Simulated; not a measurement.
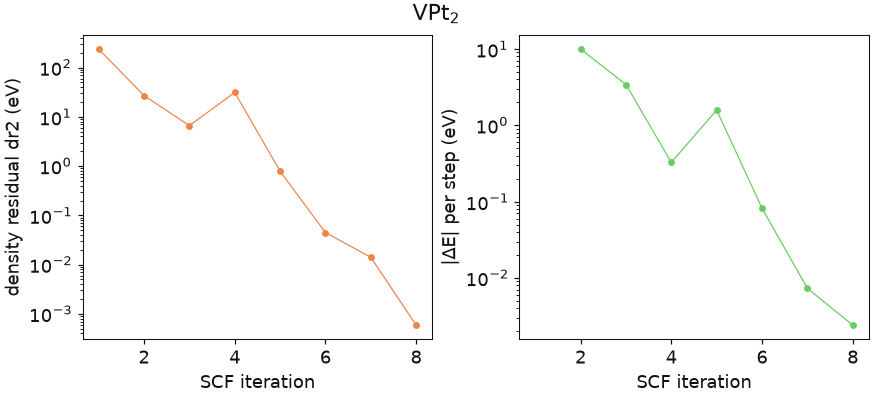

The plot shows the SCF iterations of a calculation: density residual dr2, step-to-step change of the Harris–Foulkes energy.

VPt2 (3 atoms in the cell), run with an electronic-structure code.

```
crystal:
  lattice:
    - [-1.3613033726, 1.8990002885, 4.1749972143]
    - [1.3613033726, -1.8990002885, 4.1749972143]
    - [1.3613033726, 1.8990002885, -4.1749972143]
  atoms:
    - { symbol: V, position: [0.0, 0.0, 0.0] }
    - { symbol: Pt, position: [0.3393726282, 0.3393726282, 0.0] }
    - { symbol: Pt, position: [0.6606273718, 0.6606273718, 0.0] }
  symmetry: { detect: false }
basis:
  ecutwfc: 420
  ecutrho_ratio: 4
kpoints:
  mp_grid: { grid: [8, 8, 8] }
hamiltonian:
  xc: pbe
scf:
  occupations: { method: tetrahedron_uncorrected }
output:
  forces: true
  stress: true
magnetization:
  noncollinear: true
  spin_orbit: true
```

Run as:
```bash
dft run input.yaml --threads 4 --pin off --max-ram 9216MiB --backend cpu --events-out ev --progress --plain --runs-dir out
```

How did this run end?

It was still iterating, at step 8, when the time limit ended it. The residual is still falling at the last step (down to 6 × 10⁻⁴).
